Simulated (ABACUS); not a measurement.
# Band-structure run, with input and output: Bi (part 1 of 2)

Bi (Im-3m, 1 atom in the cell), computed with Kohn-Sham DFT of a periodic cell, PBE, spin-orbit coupling, PseudoDojo NC FR 0.4 PBE stringent, no spin polarisation (ABACUS 3.10.1).

The structure derives from a Materials Project entry. It belongs to a series of runs on one base structure; here: bands on the converged density.

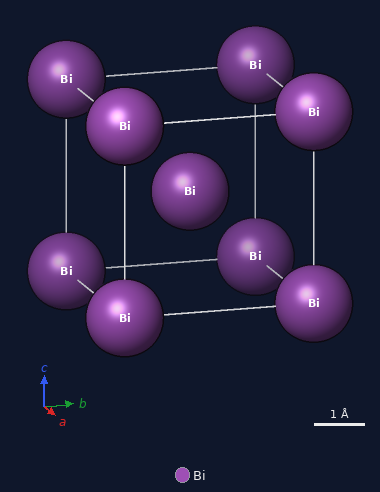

The structure as given in the input (spheres-only view of the cell 2 times as large as that of the calculation, set on its symmetry axes, seen slightly off an axis).

**Summary**

```csv
quantity,value
outcome,converged
space group (tolerance 0.01 Å),Im-3m (229)
electrons treated,23
Fermi energy of the self-consistent step,13.644 eV
hardware,"4 threads of Intel Xeon @ 2.50GHz (Skylake/Cascade Lake), 16 GiB of memory available, shared host"
```

**Notes**

Points of doubt noted for this run: home made orbitals.

**The input**
```
INPUT_PARAMETERS
suffix              Bi
calculation         nscf
basis_type          lcao
pseudo_dir          ./
orbital_dir         ./
symmetry            -1
dft_functional      pbe
ecutwfc             100.0
pseudo_rcut         10
nspin               4
nbands              44
ks_solver           genelpa
smearing_method     fd
smearing_sigma      0.00367493
scf_thr             1e-07
scf_nmax            100
mixing_type         broyden
mixing_beta         0.4
noncolin            0
lspinorb            1
init_chg            file
out_band            1
```

**File STRU**
```
ATOMIC_SPECIES
Bi 208.9804 Bi.upf

NUMERICAL_ORBITAL
Bi_confined-atom_8au_3s3p2d.orb

LATTICE_CONSTANT
1.8897261246

LATTICE_VECTORS
-1.9814305318 1.9814305318 1.9814305318
1.9814305318 -1.9814305318 1.9814305318
1.9814305318 1.9814305318 -1.9814305318

ATOMIC_POSITIONS
Direct

Bi
0.0
1
0.0000000000 0.0000000000 0.0000000000 1 1 1
```

**File KPT**
```
K_POINTS
8
Line
0.00000000 0.00000000 0.00000000 10 // G
0.50000000 -0.50000000 0.50000000 10 // H
0.00000000 0.00000000 0.50000000 10 // N
0.00000000 0.00000000 0.00000000 10 // G
0.25000000 0.25000000 0.25000000 10 // P
0.50000000 -0.50000000 0.50000000 1 // H
0.25000000 0.25000000 0.25000000 10 // P
0.00000000 0.00000000 0.50000000 1 // N
```

Launch command:
```bash
OMP_NUM_THREADS=1 mpirun -np 4 abacus > log
```

**The program's output**
```
ABACUS v3.10.1

               Atomic-orbital Based Ab-initio Computation at UStc

 ------------------------------------------------------------------------------------

 READING GENERAL INFORMATION
                           global_out_dir = OUT.Bi/
                           global_in_card = INPUT
                               pseudo_dir = ./
                              orbital_dir = ./
                                    DSIZE = 4
                                    GSIZE = 1

 READING UNITCELL INFORMATION
                                    ntype = 1
                  lattice constant (Bohr) = 1.88973
              lattice constant (Angstrom) = 1

 READING ATOM TYPE 1
                               atom label = Bi
                      L=0, number of zeta = 3
                      L=1, number of zeta = 3
                      L=2, number of zeta = 2
             number of atom for this type = 1
               magnetization of element 1 = [ 0, 0, 0 ]

                        TOTAL ATOM NUMBER = 1
DIRECT COORDINATES
    atom                   x                   y                   z     mag                  vx                  vy                  vz
taud_Bi1            0.0000000000        0.0000000000        0.0000000000  0.0000        0.0000000000        0.0000000000        0.0000000000

                          Volume (Bohr^3) = 209.987
                             Volume (A^3) = 31.1169

 Lattice vectors: (Cartesian coordinate: in unit of a_0)
             -1.98143            +1.98143            +1.98143
             +1.98143            -1.98143            +1.98143
             +1.98143            +1.98143            -1.98143
 Reciprocal vectors: (Cartesian coordinate: in unit of 2 pi/a_0)
                   +0           +0.252343           +0.252343
            +0.252343                  +0           +0.252343
            +0.252343           +0.252343                  +0
 The esolver type has been set to : ksdft_lcao

                PAO radial cut off (Bohr) = 10

 Read in pseudopotential file is Bi.upf
                     pseudopotential type = NC
          exchange-correlation functional = PBE
                 nonlocal core correction = 1
                        valence electrons = 23
                                     lmax = 2
                           number of zeta = 8
                     number of projectors = 10
                           L of projector = 0
                           L of projector = 0
                           L of projector = 1
                           L of projector = 1
                           L of projector = 1
                           L of projector = 1
                           L of projector = 2
                           L of projector = 2
                           L of projector = 2
                           L of projector = 2
     initial pseudo atomic orbital number = 26

 SETUP THE ELECTRONS NUMBER
            electron number of element Bi = 23
      total electron number of element Bi = 23
            AUTOSET number of electrons:  = 23
                           occupied bands = 23
                                   NLOCAL = 44
                                   NBANDS = 44
                                   NBANDS = 44
                                   NLOCAL = 44

%%%%%%%%%%%%%%%%%%%%%%%%%%%%%%%%%%%%%%%%%%%%%%%%%%%%%%%%%%%%%%%%%%%%%%%%%%%%%%%%%%%%%%%%%%%%%%%%%%%%%%%%%%
 Warning: the number of valence electrons in pseudopotential > 5 for Bi: [Xe] 4f14 5d10 6s2 6p3
 Pseudopotentials with additional electrons can yield (more) accurate outcomes, but may be less efficient.
 If you're confident that your chosen pseudopotential is appropriate, you can safely ignore this warning.
%%%%%%%%%%%%%%%%%%%%%%%%%%%%%%%%%%%%%%%%%%%%%%%%%%%%%%%%%%%%%%%%%%%%%%%%%%%%%%%%%%%%%%%%%%%%%%%%%%%%%%%%%%

 SETUP THE PLANE WAVE BASIS
 energy cutoff for charge/potential (unit:Ry) = 400
            fft grid for charge/potential = [ 45, 45, 45 ]
                        fft grid division = [ 3, 3, 3 ]
        big fft grid for charge/potential = [ 15, 15, 15 ]
                                     nbxx = 900
                                     nrxx = 24300

 SETUP PLANE WAVES FOR CHARGE/POTENTIAL
                    number of plane waves = 28483
                         number of sticks = 1259

 PARALLEL PW FOR CHARGE/POTENTIAL
     PROC   COLUMNS(POT)             PW
        1            315           7122
        2            314           7119
        3            315           7121
        4            315           7121
 --------------- sum -------------------
        4           1259          28483
                            number of |g| = 258
                                  max |g| = 36.1685
                                  min |g| = 0.127354

----------- Double Check Mixing Parameters Begin ------------
mixing_type: broyden
mixing_beta: 0.4
mixing_gg0: 1
mixing_gg0_min: 0.1
mixing_beta_mag: 1.6
mixing_gg0_mag: 0
mixing_ndim: 8
----------- Double Check Mixing Parameters End ------------

 SETUP K-POINTS
                                    nspin = 4
                                   nkstot = 62
K-POINTS DIRECT COORDINATES
 KPOINTS    DIRECT_X    DIRECT_Y    DIRECT_Z  WEIGHT
       1  0.00000000  0.00000000  0.00000000  1.0000
       2  0.05000000 -0.05000000  0.05000000  1.0000
       3  0.10000000 -0.10000000  0.10000000  1.0000
       4  0.15000000 -0.15000000  0.15000000  1.0000
       5  0.20000000 -0.20000000  0.20000000  1.0000
       6  0.25000000 -0.25000000  0.25000000  1.0000
       7  0.30000000 -0.30000000  0.30000000  1.0000
       8  0.35000000 -0.35000000  0.35000000  1.0000
       9  0.40000000 -0.40000000  0.40000000  1.0000
      10  0.45000000 -0.45000000  0.45000000  1.0000
      11  0.50000000 -0.50000000  0.50000000  1.0000
      12  0.45000000 -0.45000000  0.50000000  1.0000
      13  0.40000000 -0.40000000  0.50000000  1.0000
      14  0.35000000 -0.35000000  0.50000000  1.0000
      15  0.30000000 -0.30000000  0.50000000  1.0000
      16  0.25000000 -0.25000000  0.50000000  1.0000
      17  0.20000000 -0.20000000  0.50000000  1.0000
      18  0.15000000 -0.15000000  0.50000000  1.0000
      19  0.10000000 -0.10000000  0.50000000  1.0000
      20  0.05000000 -0.05000000  0.50000000  1.0000
      21  0.00000000  0.00000000  0.50000000  1.0000
      22  0.00000000  0.00000000  0.45000000  1.0000
      23  0.00000000  0.00000000  0.40000000  1.0000
      24  0.00000000  0.00000000  0.35000000  1.0000
      25  0.00000000  0.00000000  0.30000000  1.0000
      26  0.00000000  0.00000000  0.25000000  1.0000
      27  0.00000000  0.00000000  0.20000000  1.0000
      28  0.00000000  0.00000000  0.15000000  1.0000
      29  0.00000000  0.00000000  0.10000000  1.0000
      30  0.00000000  0.00000000  0.05000000  1.0000
[... 32 further k points ...]

           k-point number in this process = 62
       minimum distributed K point number = 62

[... K-POINTS CARTESIAN COORDINATES: 62 rows ...]

[... K-POINTS DIRECT COORDINATES: 62 rows ...]

 SETUP PLANE WAVES FOR WAVE FUNCTIONS
     energy cutoff for wavefunc (unit:Ry) = 100
              fft grid for wave functions = [ 45, 45, 45 ]
                    number of plane waves = 4537
                         number of sticks = 375

 PARALLEL PW FOR WAVE FUNCTIONS
     PROC   COLUMNS(POT)             PW
        1             94           1135
        2             93           1134
        3             94           1134
        4             94           1134
 --------------- sum -------------------
        4            375           4537

 SET NONLOCAL PSEUDOPOTENTIAL PROJECTORS
 max number of nonlocal projetors among all species is 10

 -------------------------------------------
 NONSELF-CONSISTENT
 -------------------------------------------

 SETUP SEARCHING RADIUS FOR PROGRAM TO SEARCH ADJACENT ATOMS
                  longest orb rcut (Bohr) = 8
   longest nonlocal projector rcut (Bohr) = 1.54
                     search radius (Bohr) = 19.1
              searching radius is (Bohr)) = 19.1
         searching radius unit is (Bohr)) = 1.89
                         PeriodicBoundary = 1
                        Radius(unit:lat0) = 10.1
                                   glayer = [ 5, 5, 5 ]
                             glayer_minus = [ 4, 4, 4 ]

Find the coordinate range of the input atom(unit:lat0).
                                  min_tau = [ -23.8, -23.8, -23.8 ]
                                  max_tau = [ 23.8, 23.8, 23.8 ]
                                BoxNumber = [ 9, 9, 9 ]

 SETUP EXTENDED REAL SPACE GRID FOR GRID INTEGRATION
                          real space grid = [ 45, 45, 45 ]
                 big cell numbers in grid = [ 15, 15, 15 ]
             meshcell numbers in big cell = [ 3, 3, 3 ]
                        extended fft grid = [ 23, 23, 23 ]
                dimension of extened grid = [ 62, 62, 62 ]
                            UnitCellTotal = 125
              Atom number in sub-FFT-grid = 1
    Local orbitals number in sub-FFT-grid = 44
                                ParaV.nnr = 31460
                                 init_chg = file
 try to read charge from file
 Read in the charge density: OUT.Bi//Bi-CHARGE-DENSITY.restart

 LCAO ALGORITHM --------------- ION=   1  ELEC=   1--------------------------------
[... levels at 62 k points of this process ...]

total magnetism (Bohr mag/cell)	1.94902e-14	-1.01380e-13	-3.95125e-14
       absolute magnetism (Bohr mag/cell) = 2.60593e-13

 Density error is 0.00000000000
----------------------------------------------------------
     Energy           Rydberg                 eV
----------------------------------------------------------
 E_KohnSham     -464.6723592910      -6322.1917894611
 E_KS(sigma->0) -464.6721234748      -6322.1885810163
 E_Harris       -464.6723592910      -6322.1917894611
 E_band         -59.0609002619       -803.5647725710
 E_one_elec     -263.2449010589      -3581.6306238473
 E_Hartree      127.0976051571       1729.2516322909
 E_xc           -71.4507580355       -972.1374357016
 E_Ewald        -257.0738337212      -3497.6689453135
 E_entropy(-TS) -0.0004716325        -0.0064168895
 E_descf        0.0000000000         0.0000000000
 E_exx          0.0000000000         0.0000000000
 E_Fermi        0.9849133504         13.4004336012
----------------------------------------------------------

 charge density convergence is achieved
 final etot is -6322.1917895 eV
 EFERMI = 13.400433601 eV
```
